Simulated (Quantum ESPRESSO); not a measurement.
# Angle-resolved view of monolayer Al2ZnS4

How far below the vacuum do the levels of monolayer Al2ZnS4 lie, and where along the normal do they sit?

Program: Quantum ESPRESSO 7.5. Level of theory: DFT, PBEsol, plane waves, ultrasoft GBRV pseudopotentials, scalar-relativistic. Results are calculated unless marked as measured.

## 1. Set-up

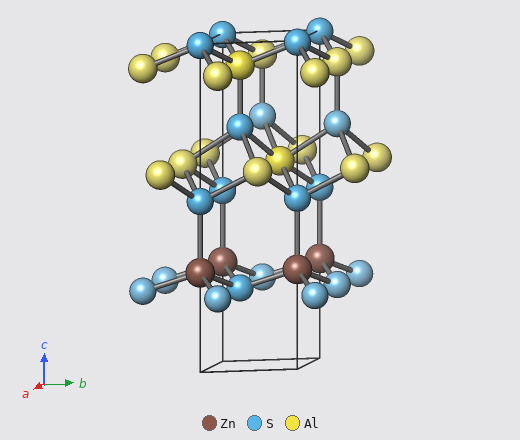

The starting structure, seen slightly off an axis (zinc brown, sulfur blue, aluminium yellow). Some periodic images of atoms are drawn too.

## 2. The crystal that the slab is cut from

The crystal itself, as given and without relaxation, is the reference for what the surface changes.

scf.in

```
&control
  calculation = 'scf'
  prefix = 'pes'
  outdir = './tmp'
  pseudo_dir = './pp'
  tprnfor = .true.
  tstress = .true.
/
&system
  ibrav = 0
  nat = 7
  ntyp = 3
  ecutwfc = 40.0
  ecutrho = 200.0
  occupations = 'smearing'
  nbnd = 29
  smearing = 'fd'
  degauss = 0.00147
/
&electrons
  conv_thr = 4.2e-08
  mixing_beta = 0.5
  electron_maxstep = 120
/
ATOMIC_SPECIES
Zn 65.3800 zn_pbesol_v1.uspp.F.UPF
S 32.0600 s_pbesol_v1.4.uspp.F.UPF
Al 26.9815 al_pbesol_v1.uspp.F.UPF
CELL_PARAMETERS angstrom
 3.684873572 0.000000000 0.000000000
 -1.842436786 3.191194123 0.000000000
 0.000000000 0.000000000 11.953180000
ATOMIC_POSITIONS crystal
Zn 0.000000000 0.000000000 0.303472000
S 0.666666667 0.333333333 0.242865000
S 0.666666667 0.333333333 0.732952000
S 0.000000000 0.000000000 0.520360000
S 0.000000000 0.000000000 0.995564000
Al 0.333333333 0.666666667 0.615622000
Al 0.666666667 0.333333333 0.921165000
K_POINTS automatic
6 6 2 0 0 0
```

The run is started by

```
$ OMP_NUM_THREADS=1 mpirun -n 4 pw.x -nk 4 -in scf.in > scf.out
```

The log of the run:

```text
Program PWSCF v.7.5 starts

     This program is part of the open-source Quantum ESPRESSO suite
     for quantum simulation of materials; please cite
         "P. Giannozzi et al., J. Phys.:Condens. Matter 21 395502 (2009);
         "P. Giannozzi et al., J. Phys.:Condens. Matter 29 465901 (2017);
         "P. Giannozzi et al., J. Chem. Phys. 152 154105 (2020);
          URL
     in publications or presentations arising from this work. More details at

     Parallel version (MPI & OpenMP), running on       4 processor cores
     Number of MPI processes:                 4
     Threads/MPI process:                     1

     MPI processes distributed on     1 nodes
     187952 MiB available memory on the printing compute node when the environment starts

     Current dimensions of program PWSCF are:
     Max number of different atomic species (ntypx) = 10
     Max number of k-points (npk) =  40000
     Max angular momentum in pseudopotentials (lmaxx) =  4
     Message from routine setup:
     using ibrav=0 with symmetry is DISCOURAGED, use correct ibrav instead

     K-points division:     npool     =       4
     Subspace diagonalization in iterative solution of the eigenvalue problem:
     a serial algorithm will be used

     G-vector sticks info
     --------------------
     sticks:   dense  smooth     PW     G-vecs:    dense   smooth      PW
     Sum         673     535    163                45365    32329    5371

     Using Slab Decomposition

     bravais-lattice index     =            0
     lattice parameter (alat)  =       6.9634  a.u.
     unit-cell volume          =     948.5405 (a.u.)^3
     number of atoms/cell      =            7
     number of atomic types    =            3
     number of electrons       =        50.00
     number of Kohn-Sham states=           29
     kinetic-energy cutoff     =      40.0000  Ry
     charge density cutoff     =     200.0000  Ry
     scf convergence threshold =      4.2E-08
     mixing beta               =       0.5000
     number of iterations used =            8  plain     mixing
     Exchange-correlation= SLA  PW   PSX  PSC
                           (   1   4  10   8   0   0   0)

     celldm(1)=   6.963402  celldm(2)=   0.000000  celldm(3)=   0.000000
     celldm(4)=   0.000000  celldm(5)=   0.000000  celldm(6)=   0.000000

     crystal axes: (cart. coord. in units of alat)
               a(1) = (   1.000000   0.000000   0.000000 )
               a(2) = (  -0.500000   0.866025   0.000000 )
               a(3) = (   0.000000   0.000000   3.243851 )

     reciprocal axes: (cart. coord. in units 2 pi/alat)
               b(1) = (  1.000000  0.577350 -0.000000 )
               b(2) = (  0.000000  1.154701  0.000000 )
               b(3) = (  0.000000 -0.000000  0.308276 )

     PseudoPot. # 1 for Zn read from file:
     ./pp/zn_pbesol_v1.uspp.F.UPF
     Pseudo is Ultrasoft, Zval = 20.0
     Generated by new atomic code, or converted to UPF format
     Using radial grid of  943 points,  6 beta functions with:
                l(1) =   0
                l(2) =   0
                l(3) =   1
                l(4) =   1
                l(5) =   2
                l(6) =   2
     Q(r) pseudized with  8 coefficients,  rinner =    1.100   1.100   1.100
                                                       1.100   1.100

     PseudoPot. # 2 for S  read from file:
     ./pp/s_pbesol_v1.4.uspp.F.UPF
     Pseudo is Ultrasoft + core correction, Zval =  6.0
     Generated by new atomic code, or converted to UPF format
     Using radial grid of  907 points,  6 beta functions with:
                l(1) =   0
                l(2) =   0
                l(3) =   1
                l(4) =   1
                l(5) =   2
                l(6) =   2
     Q(r) pseudized with  8 coefficients,  rinner =    1.300   1.300   1.300
                                                       1.300   1.300

     PseudoPot. # 3 for Al read from file:
     ./pp/al_pbesol_v1.uspp.F.UPF
     Pseudo is Ultrasoft + core correction, Zval =  3.0
     Generated by new atomic code, or converted to UPF format
     Using radial grid of  893 points,  3 beta functions with:
                l(1) =   0
                l(2) =   1
                l(3) =   2
     Q(r) pseudized with  8 coefficients,  rinner =    0.900   0.900   0.900
                                                       0.900   0.900

     atomic species   valence    mass     pseudopotential
     Zn               20.00    65.38000     Zn( 1.00)
     S                 6.00    32.06000     S ( 1.00)
     Al                3.00    26.98150     Al( 1.00)

      6 Sym. Ops. (no inversion) found

   Cartesian axes

     site n.     atom                  positions (alat units)
         1        Zn     tau(   1) = (   0.0000000   0.0000000   0.9844179  )
         2        S      tau(   2) = (   0.5000000   0.2886751   0.7878178  )
         3        S      tau(   3) = (   0.5000000   0.2886751   2.3775869  )
         4        S      tau(   4) = (   0.0000000   0.0000000   1.6879702  )
         5        S      tau(   5) = (   0.0000000   0.0000000   3.2294611  )
         6        Al     tau(   6) = (  -0.0000000   0.5773503   1.9969859  )
         7        Al     tau(   7) = (   0.5000000   0.2886751   2.9881218  )

     number of k points=    14  Fermi-Dirac smearing, width (Ry)=  0.0015
                       cart. coord. in units 2pi/alat
        k(    1) = (   0.0000000   0.0000000   0.0000000), wk =   0.0277778
        k(    2) = (   0.0000000   0.0000000  -0.1541378), wk =   0.0277778
        k(    3) = (   0.0000000   0.1924501   0.0000000), wk =   0.1666667
        k(    4) = (   0.0000000   0.1924501  -0.1541378), wk =   0.1666667
        k(    5) = (   0.0000000   0.3849002   0.0000000), wk =   0.1666667
        k(    6) = (   0.0000000   0.3849002  -0.1541378), wk =   0.1666667
        k(    7) = (   0.0000000  -0.5773503   0.0000000), wk =   0.0833333
        k(    8) = (   0.0000000  -0.5773503  -0.1541378), wk =   0.0833333
        k(    9) = (   0.1666667   0.2886751   0.0000000), wk =   0.1666667
        k(   10) = (   0.1666667   0.2886751  -0.1541378), wk =   0.1666667
        k(   11) = (   0.1666667   0.4811252   0.0000000), wk =   0.3333333
        k(   12) = (   0.1666667   0.4811252  -0.1541378), wk =   0.3333333
        k(   13) = (   0.3333333   0.5773503   0.0000000), wk =   0.0555556
        k(   14) = (   0.3333333   0.5773503  -0.1541378), wk =   0.0555556

     Dense  grid:    45365 G-vectors     FFT dimensions: (  32,  32, 108)

     Smooth grid:    32329 G-vectors     FFT dimensions: (  30,  30,  96)

[...]
Davidson diagonalization with overlap
     ethr =  1.37E-05,  avg # of iterations =  5.9

     total cpu time spent up to now is        6.1 secs

     total energy              =    -571.08572619 Ry
     estimated scf accuracy    <       0.00116620 Ry

     iteration #  6     ecut=    40.00 Ry     beta= 0.50
     Davidson diagonalization with overlap
     ethr =  2.33E-06,  avg # of iterations =  7.6

     total cpu time spent up to now is        6.9 secs

     total energy              =    -571.08593122 Ry
     estimated scf accuracy    <       0.00090146 Ry

     iteration #  7     ecut=    40.00 Ry     beta= 0.50
     Davidson diagonalization with overlap
     ethr =  1.80E-06,  avg # of iterations =  4.1

     total cpu time spent up to now is        7.5 secs

     total energy              =    -571.08600110 Ry
     estimated scf accuracy    <       0.00012568 Ry

     iteration #  8     ecut=    40.00 Ry     beta= 0.50
     Davidson diagonalization with overlap
     ethr =  2.51E-07,  avg # of iterations =  2.1

     total cpu time spent up to now is        8.2 secs

     total energy              =    -571.08601458 Ry
     estimated scf accuracy    <       0.00001141 Ry

     iteration #  9     ecut=    40.00 Ry     beta= 0.50
     Davidson diagonalization with overlap
     ethr =  2.28E-08,  avg # of iterations =  4.9

     total cpu time spent up to now is        9.0 secs

     total energy              =    -571.08602130 Ry
     estimated scf accuracy    <       0.00000649 Ry

     iteration # 10     ecut=    40.00 Ry     beta= 0.50
     Davidson diagonalization with overlap
     ethr =  1.30E-08,  avg # of iterations =  2.0

     total cpu time spent up to now is        9.6 secs

     total energy              =    -571.08602223 Ry
     estimated scf accuracy    <       0.00000020 Ry

     iteration # 11     ecut=    40.00 Ry     beta= 0.50
     Davidson diagonalization with overlap
     ethr =  4.04E-10,  avg # of iterations =  5.1

     total cpu time spent up to now is       10.5 secs

     total energy              =    -571.08602237 Ry
     estimated scf accuracy    <       0.00000023 Ry

     iteration # 12     ecut=    40.00 Ry     beta= 0.50
     Davidson diagonalization with overlap
     ethr =  4.04E-10,  avg # of iterations =  2.0

     total cpu time spent up to now is       11.1 secs

     End of self-consistent calculation

          k = 0.0000 0.0000 0.0000 (  3987 PWs)   bands (ev):

  -118.0638 -72.4306 -72.3725 -72.3725  -8.9340  -8.4118  -6.9907  -6.0010
    -0.7709   0.1125   0.1125   0.3596   0.6397   0.6397   1.9882   2.7057
     2.7118   2.7118   3.8005   3.8005   4.2187   4.2187   5.5037   6.6759
     6.6759   7.2773   8.3393   8.7791  10.0591

          k = 0.0000 0.0000-0.1541 (  3970 PWs)   bands (ev):

  -118.0638 -72.4306 -72.3725 -72.3725  -8.9303  -8.4209  -6.9709  -6.0200
    -0.7489   0.1125   0.1125   0.5428   0.6397   0.6397   1.3313   2.7120
     2.7120   3.5253   3.7989   3.7989   4.2201   4.2201   4.9074   6.6762
     6.6762   7.5711   8.3725   8.7844  10.0322

          k = 0.0000 0.1925 0.0000 (  4012 PWs)   bands (ev):

  -118.0638 -72.4306 -72.3725 -72.3725  -8.7005  -8.1876  -6.8656  -5.8185
    -0.6534   0.1097   0.1701   0.3948   0.6006   0.6421   1.3843   1.8262
     2.4015   2.4096   3.0602   3.2702   3.5281   4.3164   5.1568   5.5329
     6.2671   8.1938   8.6833   9.2773   9.9960

          k = 0.0000 0.1925-0.1541 (  4014 PWs)   bands (ev):

  -118.0638 -72.4306 -72.3725 -72.3725  -8.6973  -8.1955  -6.8510  -5.8315
    -0.6572   0.1117   0.1701   0.5147   0.6238   0.6421   1.3246   1.5561
     2.4105   2.4436   3.2185   3.2673   3.6101   4.3197   5.1424   5.4314
     6.2653   8.2556   8.6430   9.3209   9.9682

          k = 0.0000 0.3849 0.0000 (  4032 PWs)   bands (ev):

  -118.0638 -72.4306 -72.3726 -72.3725  -8.1254  -7.6412  -6.6468  -5.4077
    -0.9874  -0.2069   0.1714   0.2792   0.4189   0.5465   0.6671   0.9095
     1.6212   1.9171   2.6536   2.6538   3.0732   3.7662   4.1436   5.2804
     5.5757   7.5408   7.8290   9.0656  10.2693

          k = 0.0000 0.3849-0.1541 (  4060 PWs)   bands (ev):

  -118.0638 -72.4306 -72.3726 -72.3725  -8.1237  -7.6453  -6.6423  -5.4098
[...]
5.5671   7.4518   7.8476   8.9111  10.0839

          k = 0.0000-0.5774 0.0000 (  4088 PWs)   bands (ev):

[...]
5.2684   7.2236   7.4381   8.6427   9.8555

          k = 0.0000-0.5774-0.1541 (  4036 PWs)   bands (ev):

[...]
5.3569   7.0412   7.4537   8.4844   9.7472

          k = 0.1667 0.2887 0.0000 (  4061 PWs)   bands (ev):

[...]
5.4856   8.4596   9.1006   9.2164  10.0062

          k = 0.1667 0.2887-0.1541 (  4056 PWs)   bands (ev):

[...]
5.5596   8.4895   9.0351   9.2573   9.7539

          k = 0.1667 0.4811 0.0000 (  4067 PWs)   bands (ev):

[...]
5.3998   7.9105   8.7564   9.0842   9.9969

          k = 0.1667 0.4811-0.1541 (  4062 PWs)   bands (ev):

[...]
-1.2985  -0.6287   0.2608   0.3235   0.4576   0.5423   0.7174   0.8053
     0.9540   1.3634   1.8976   2.3516   2.8847   3.4902   3.8359   4.4517
     5.4785   7.8879   8.7733   9.0904  10.1660

          k = 0.3333 0.5774 0.0000 (  4059 PWs)   bands (ev):

  -118.0638 -72.4306 -72.3726 -72.3726  -7.5563  -7.1058  -6.5440  -5.0610
    -1.2121  -0.7272   0.0665   0.3335   0.3810   0.4513   0.6025   0.6371
     0.9070   1.0974   1.9677   2.0059   2.5972   2.8862   3.5318   4.3422
     5.5138   7.7934   9.2643   9.9284  10.1861

          k = 0.3333 0.5774-0.1541 (  4086 PWs)   bands (ev):

  -118.0638 -72.4306 -72.3726 -72.3726  -7.5563  -7.1058  -6.5441  -5.0612
    -1.2063  -0.7282   0.0933   0.2991   0.3932   0.3951   0.6013   0.7016
     0.9805   1.0671   1.6404   1.9971   2.9376   3.1462   3.4970   4.0159
     5.4289   7.9047   9.4480   9.9896  10.4483

     the Fermi energy is     6.8615 ev

!    total energy              =    -571.08602241 Ry
     estimated scf accuracy    <          2.5E-09 Ry
     smearing contrib. (-TS)   =      -0.00000031 Ry
     internal energy E=F+TS    =    -571.08602210 Ry

     The total energy is F=E-TS. E is the sum of the following terms:
     one-electron contribution =    -667.95933921 Ry
     hartree contribution      =     351.68739323 Ry
     xc contribution           =     -83.74390323 Ry
     ewald contribution        =    -171.07017289 Ry

     convergence has been achieved in  12 iterations

     Forces acting on atoms (cartesian axes, Ry/au):

     atom    1 type  1   force =     0.00000000    0.00000000   -0.00246326
     atom    2 type  2   force =     0.00000000    0.00000000    0.00574929
     atom    3 type  2   force =     0.00000000    0.00000000   -0.00218855
     atom    4 type  2   force =     0.00000000    0.00000000   -0.00000950
     atom    5 type  2   force =     0.00000000    0.00000000   -0.00148639
     atom    6 type  3   force =     0.00000000    0.00000000    0.00153557
     atom    7 type  3   force =     0.00000000    0.00000000   -0.00113716

     Total force =     0.007055     Total SCF correction =     0.000141

     Computing stress (Cartesian axis) and pressure

          total   stress  (Ry/bohr**3)                   (kbar)     P=      -23.95
  -0.00016903   0.00000000   0.00000000          -24.87        0.00        0.00
   0.00000000  -0.00016903   0.00000000            0.00      -24.87        0.00
   0.00000000   0.00000000  -0.00015044            0.00        0.00      -22.13

     XML data file, charge density, pseudopotentials, collected wavefunctions

     Called by init_run:

     Called by electrons:

     Called by c_bands:

     Called by *egterg:

     Called by h_psi:
                                        0.00s GPU  (     248 calls)

     General routines

     Parallel routines

=------------------------------------------------------------------------------=
   JOB DONE.
=------------------------------------------------------------------------------=
```

Run time: 13 s. Hardware: 4 MPI ranks of Intel Xeon Platinum 8488C (Sapphire Rapids), shared host.

Numbers from this step:

| Item | Value |
| --- | --- |
| free energy | -7770.0212 eV |
| Fermi energy | 6.862 eV |
| pressure | -2.395 GPa |
| gap on the k-mesh | 0.3650 eV |

At this level the gap is 0.37 eV on the k-mesh of the self-consistent run, which can miss the band edges.

(Part 1 of 9 ends here.)

[Logs are printed without paths, hosts, clocks, repeated set-up lines and the standing remarks that a program may print on its own settings, such as how far it seeks lower states.]

[Hosts, paths, dates, database ids (printed as entryN), source tags and the programs' standing remarks are cut or masked in the printed files.]

[Maps of the electrostatic potential energy from the unnamed code leave out the sawtooth potential of an applied field or a dipole correction, so their vacuum need not be flat; work functions include it.]
